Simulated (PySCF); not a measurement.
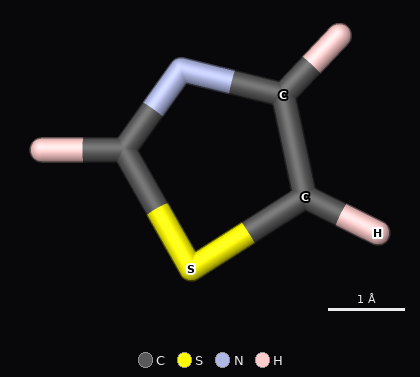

*The input geometry (stick view, seen on its broad side).*

Bond lengths as drawn: C–C 1.39 Å, C–H 1.09 Å, C–N 1.32 to 1.40 Å and C–S 1.79 to 1.83 Å.

**Property calculation, with input and output: C3H3NS**

- system: C3H3NS
- method: XLYP/ANO-RCC-MB, RKS, dispersion D3(BJ), sfX2C (PySCF 2.14.0)

The geometry was optimised with HCTH407/SBKJC.

### Input file (run.py)
```python
# c1cscn1
import numpy
from pyscf import gto, scf, dft, lo

system = gto.Mole()
system.atom = 'geometry.xyz'
system.basis = 'ano-rcc-mb'
system.charge = 0
system.verbose = 4
system.spin = 0
system.max_memory = 1860
system.build()

mf = dft.RKS(system)
mf.xc = 'xlyp'
mf = mf.sfx2c1e()
mf = mf.density_fit(auxbasis='aug-cc-pvtz-jkfit')
mf.disp = 'd3bj'
mf.kernel()

e_tot = mf.e_tot
print('E = %.10f Eh' % e_tot)
dip = mf.dip_moment()
pop, q = mf.mulliken_pop()
quad = mf.quad_moment()
occ = mf.mo_coeff[:, mf.mo_occ > 0]
iaos = lo.vec_lowdin(lo.iao.iao(system, occ), mf.get_ovlp())
c = iaos.T @ mf.get_ovlp() @ occ
pop_iao, q_iao = scf.hf.mulliken_pop(lo.iao.reference_mol(system), (c * mf.mo_occ[mf.mo_occ > 0]) @ c.T, numpy.eye(c.shape[0]), verbose=0)
print('IAO charges', numpy.round(q_iao, 4))
```

### File geometry.xyz
```
8
C3H3NS
C     -0.299454     0.798966     0.452708
C      1.054547     0.516894     0.278180
S      1.264297    -1.027198    -0.604392
C     -0.562049    -1.134771    -0.647445
N     -1.196070    -0.135584    -0.071158
H     -0.688033     1.680569     0.959275
H      1.916551     1.095198     0.599234
H     -1.038902    -1.987087    -1.128839
```

Launch command:
```bash
OMP_NUM_THREADS=1 python run.py
```

### What the program printed
```
PySCF version 2.14.0

[INPUT] num. atoms = 8
[INPUT] num. electrons = 44
[INPUT] charge = 0
[INPUT] spin (= nelec alpha-beta = 2S) = 0
[INPUT] symmetry False subgroup None
[INPUT] Mole.unit = angstrom
[INPUT] Symbol           X                Y                Z      unit          X                Y                Z       unit  Magmom
[INPUT]  1 C     -0.299454000000   0.798966000000   0.452708000000 AA   -0.565886046906   1.509826922839   0.855494134400 Bohr   0.0
[INPUT]  2 C      1.054547000000   0.516894000000   0.278180000000 AA    1.992805015482   0.976788095431   0.525684013332 Bohr   0.0
[INPUT]  3 S      1.264297000000  -1.027198000000  -0.604392000000 AA    2.389175070109  -1.941122895701  -1.142135351878 Bohr   0.0
[INPUT]  4 C     -0.562049000000  -1.134771000000  -0.647445000000 AA   -1.062118678586  -2.144406404099  -1.223493730719 Bohr   0.0
[INPUT]  5 N     -1.196070000000  -0.135584000000  -0.071158000000 AA   -2.260244725809  -0.256216626873  -0.134469131572 Bohr   0.0
[INPUT]  6 H     -0.688033000000   1.680569000000   0.959275000000 AA   -1.300193934663   3.175815143434   1.812767028142 Bohr   0.0
[INPUT]  7 H      1.916551000000   1.095198000000   0.599234000000 AA    3.621756493761   2.069624272171   1.132388144528 Bohr   0.0
[INPUT]  8 H     -1.038902000000  -1.987087000000  -1.128839000000 AA   -1.963240250263  -3.755050215684  -2.133196548728 Bohr   0.0

nuclear repulsion = 198.94889940612
number of shells = 13
number of NR pGTOs = 241
number of NR cGTOs = 32
basis = ano-rcc-mb
ecp = {}

******** <class 'pyscf.df.df_jk.DFsfX2C1eRKS'> ********
method = DFsfX2C1eRKS
initial guess = minao
damping factor = 0
level_shift factor = 0
DIIS = <class 'pyscf.scf.diis.CDIIS'>
diis_start_cycle = 1
diis_space = 8
diis_damp = 0
SCF conv_tol = 1e-09
SCF conv_tol_grad = None
SCF max_cycles = 50
direct_scf = False
XC library pyscf.dft.libxc version 7.0.0
    S. Lehtola, C. Steigemann, M. J.T. Oliveira, and M. A.L. Marques.,  SoftwareX 7, 1–5 (2018)
XC functionals = xlyp
    X. Xu and W. A. Goddard.,  Proc. Natl. Acad. Sci. U. S. A. 101, 2673 (2004)
radial grids:
    Treutler-Ahlrichs [JCP 102, 346 (1995); DOI:10.1063/1.469408] (M4) radial grids

becke partition: Becke, JCP 88, 2547 (1988); DOI:10.1063/1.454033
pruning grids: <function nwchem_prune>
grids dens level: 3
symmetrized grids: False
atomic radii adjust function: <function treutler_atomic_radii_adjust>
small_rho_cutoff = 0

******** <class 'pyscf.x2c.sfx2c1e.SpinFreeX2CHelper'> ********
approx = 1e
xuncontract = 1
Set gradient conv threshold to 3.16228e-05
Initial guess from minao.
tot grids = 104560
Calc dispersion correction with DFTD3.
Parameters: xc=xlyp, version=d3bj, atm=False
init E= -571.029404947233
  HOMO = -0.255587568321774  LUMO = -0.0891813813994964  gap/eV = 4.52814
cycle= 1 E= -570.210105707017  delta_E= 0.819  |g|= 0.293  |ddm|= 4.41
  HOMO = -0.191296542169582  LUMO = -0.111845026128287  gap/eV = 2.16199
cycle= 2 E= -569.908412580527  delta_E= 0.302  |g|= 1.07  |ddm|= 2.03
  HOMO = -0.257752584883696  LUMO = -0.111195428606093  gap/eV = 3.98802
cycle= 3 E= -570.237844420967  delta_E= -0.329  |g|= 0.0812  |ddm|= 1.56
  HOMO = -0.255210813203985  LUMO = -0.106687686995855  gap/eV = 4.04152
cycle= 4 E= -570.238160298734  delta_E= -0.000316  |g|= 0.0722  |ddm|= 0.26
  HOMO = -0.260298312321136  LUMO = -0.107962793556322  gap/eV = 4.14526
cycle= 5 E= -570.240181836792  delta_E= -0.00202  |g|= 0.024  |ddm|= 0.147
  HOMO = -0.259694295728834  LUMO = -0.108454323154845  gap/eV = 4.11545
cycle= 6 E= -570.240402068471  delta_E= -0.00022  |g|= 0.00135  |ddm|= 0.0397
  HOMO = -0.259778689491036  LUMO = -0.108324716646803  gap/eV = 4.12127
cycle= 7 E= -570.240402453568  delta_E= -3.85e-07  |g|= 0.000791  |ddm|= 0.00276
  HOMO = -0.259847056385483  LUMO = -0.10836497619192  gap/eV = 4.12204
cycle= 8 E= -570.240402673847  delta_E= -2.2e-07  |g|= 0.000113  |ddm|= 0.00142
  HOMO = -0.259845747667867  LUMO = -0.108364745364215  gap/eV = 4.12201
cycle= 9 E= -570.240402679645  delta_E= -5.8e-09  |g|= 7.38e-06  |ddm|= 0.000234
  HOMO = -0.259843841244201  LUMO = -0.108363062122762  gap/eV = 4.12200
cycle= 10 E= -570.240402679674  delta_E= -2.89e-11  |g|= 1.11e-06  |ddm|= 2.08e-05
  HOMO = -0.259844228288959  LUMO = -0.10836337762116  gap/eV = 4.12200
```

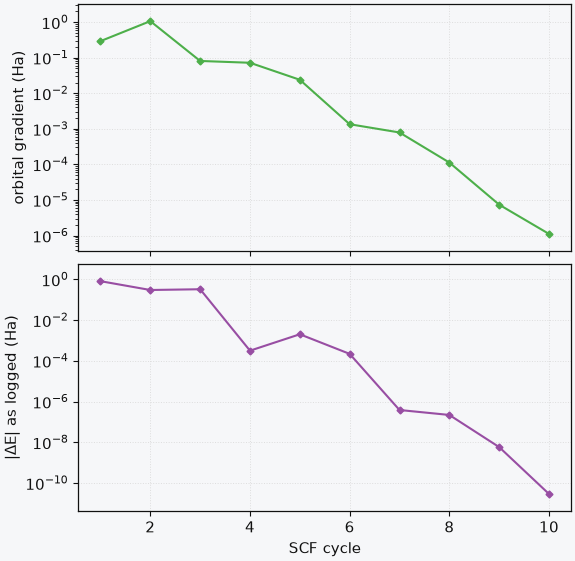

*Convergence of the self-consistent field: orbital gradient and size of the energy change against the SCF cycle.*

The residual comes down, with one marked jump up, by a factor of about 4, at step 2.

```
Extra cycle  E= -570.240402679673  delta_E= 2.27e-13  |g|= 1.34e-06  |ddm|= 4.69e-06
converged SCF energy = -570.240402679673
E = -570.2404026797 Eh
Dipole moment(X, Y, Z, Debye):  1.16625,  0.09171,  0.04033
 ** Mulliken pop  **
pop of  0 C 1s            2.00178
pop of  0 C 2s            1.12184
pop of  0 C 2px           0.91354
pop of  0 C 2py           1.03063
pop of  0 C 2pz           1.06143
pop of  1 C 1s            2.00168
pop of  1 C 2s            1.21576
pop of  1 C 2px           1.06257
pop of  1 C 2py           0.96604
pop of  1 C 2pz           1.04653
pop of  2 S 1s            2.00000
pop of  2 S 2s            2.00113
pop of  2 S 3s            1.87766
pop of  2 S 2px           2.00038
pop of  2 S 2py           2.00035
pop of  2 S 2pz           2.00015
pop of  2 S 3px           1.21158
pop of  2 S 3py           1.21669
pop of  2 S 3pz           1.51398
pop of  3 C 1s            2.00147
pop of  3 C 2s            1.18971
pop of  3 C 2px           0.89640
pop of  3 C 2py           1.02849
pop of  3 C 2pz           1.05862
pop of  4 N 1s            2.00126
pop of  4 N 2s            1.61089
pop of  4 N 2px           1.48215
pop of  4 N 2py           1.03730
pop of  4 N 2pz           1.08610
pop of  5 H 1s            0.79120
pop of  6 H 1s            0.78872
pop of  7 H 1s            0.78397
 ** Mulliken atomic charges  **
charge of    0C =     -0.12922
charge of    1C =     -0.29258
charge of    2S =      0.17807
charge of    3C =     -0.17468
charge of    4N =     -0.21770
charge of    5H =      0.20880
charge of    6H =      0.21128
charge of    7H =      0.21603
Traceless quadrupole moment (Debye*A):

IAO charges [-0.1207 -0.2725  0.2506 -0.1902 -0.1372  0.1543  0.1594  0.1564]
```

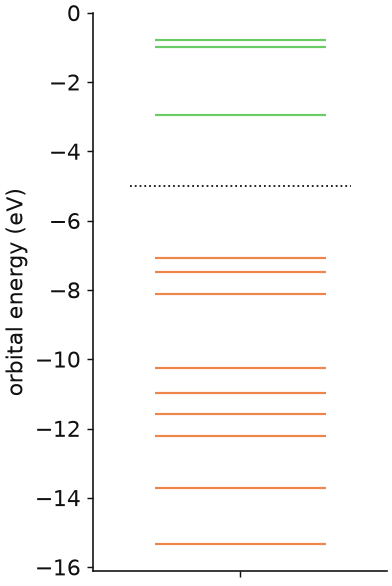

*Orbital energies near the frontier; the dotted line parts filled from empty levels, and levels within 0.02 eV of each other stand side by side.*

Highest filled −7.07 eV, lowest empty −2.95 eV, 4.12 eV apart.

### Key numbers

```csv
quantity,value
outcome,converged
total energy,−570.240403 hartree
dispersion energy,−0.027671 hartree
basis functions,32
HOMO,−7.07 eV
LUMO,−2.95 eV
dipole moment,1.17 D
hardware,"1 thread of Intel Xeon @ 2.70GHz, 189 GiB of memory available, shared host"
wall time,11 s
peak memory,0.24 GiB
```
